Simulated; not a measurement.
## Electronic structure of ErBi in real space

Input file:

```
crystal:
  lattice:
    - [0.0, 3.133702036, 3.133702036]
    - [3.133702036, 0.0, 3.133702036]
    - [3.133702036, 3.133702036, 0.0]
  atoms:
    - { symbol: Bi, position: [0.0, 0.0, 0.0] }
    - { symbol: Er, position: [0.5, 0.5, 0.5], spin: 3.0 }
hamiltonian:
  xc: pbesol
  pseudopotentials: { kind: paw }
magnetization:
  spin_polarized: true
kpoints:
  mp_grid: { grid: [8, 8, 8] }
scf:
  occupations: { method: fermi_dirac, width: 0.05 }
output:
  forces: true
  stress: true
  eigenvalues: true
  write_density: true
  write_potential: true
  elf: true
  volumetric_format: npy
```

Run with:

```sh
dft run input.yaml --threads 2 --pin off --max-ram 5120MiB --backend cpu --events-out ev --progress --plain --runs-dir out
```

Below, planes, directions and counts refer to the conventional cell (a = 6.27 Å, b = 6.27 Å, c = 6.27 Å, α = 90.00°, β = 90.00°, γ = 90.00°).

Space group Fm-3m; the SCF solution may not be the lowest one; no Hubbard U on the f states and no spin–orbit coupling; the program warned that a lower state may break the symmetry and an open shell was started evenly filled; spin-polarised.

The calculation used Kohn-Sham DFT of a periodic cell, PBEsol, built-in PAW.

The density is the valence pseudo-density of a PAW calculation; it isn't the true density close to the nuclei.

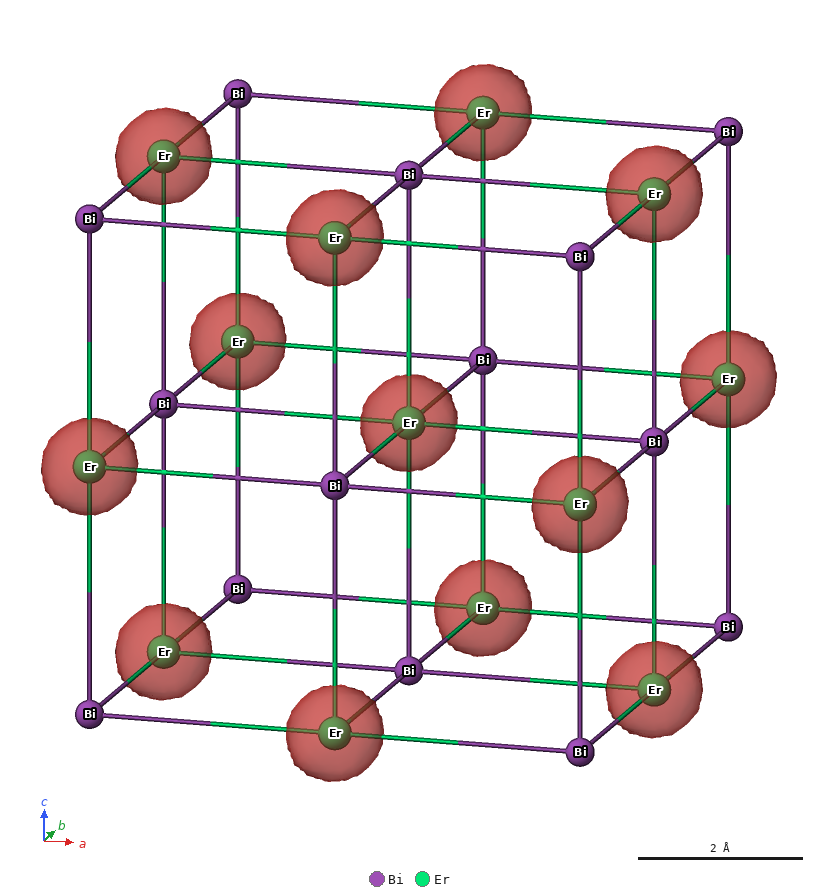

Figure 1. Isosurface of the spin density at +0.8 e/Å³ (red), seen slightly off an axis. Sticks mark near contacts.

Describe the spin distribution.

Answer. The spin density sits on Er: +2.6 μB (×4) in one cell of 8 atoms: parallel moments, as they must be, since the calculation's own cell holds one magnetic site. The cell of the calculation (2 atoms) carries 2.6 μB of net spin moment.

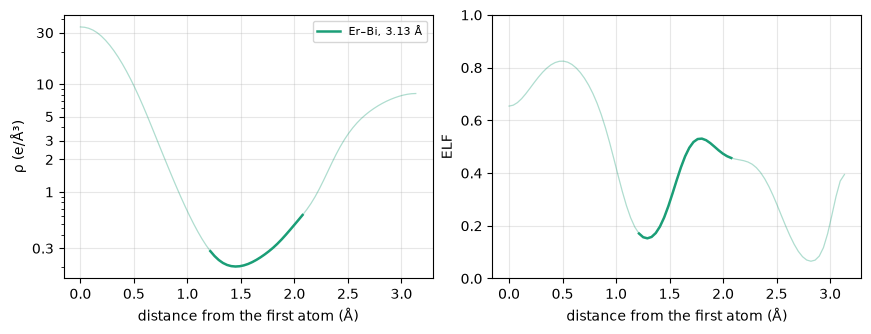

Figure 2. Valence pseudo-density and ELF along straight lines between neighbouring atoms. Thin, pale parts lie inside the atomic spheres.

What can be read from the curves?

Answer. Er–Bi (3.13 Å): the density is about 0.21 e/Å³ at the midpoint; the ELF peaks at about 0.55 in the valence shell of Bi, 1.3 Å from its nucleus, and drops to about 0.15 between the two atoms: no localised pair shows between them.

The PBEsol single point behind this (2 atoms in its input) took 29 s on 2 threads of AMD EPYC 7R43 (Zen 3), with a peak memory of 0.53 GiB. The host was shared, so the time is rough. The program was a development build.
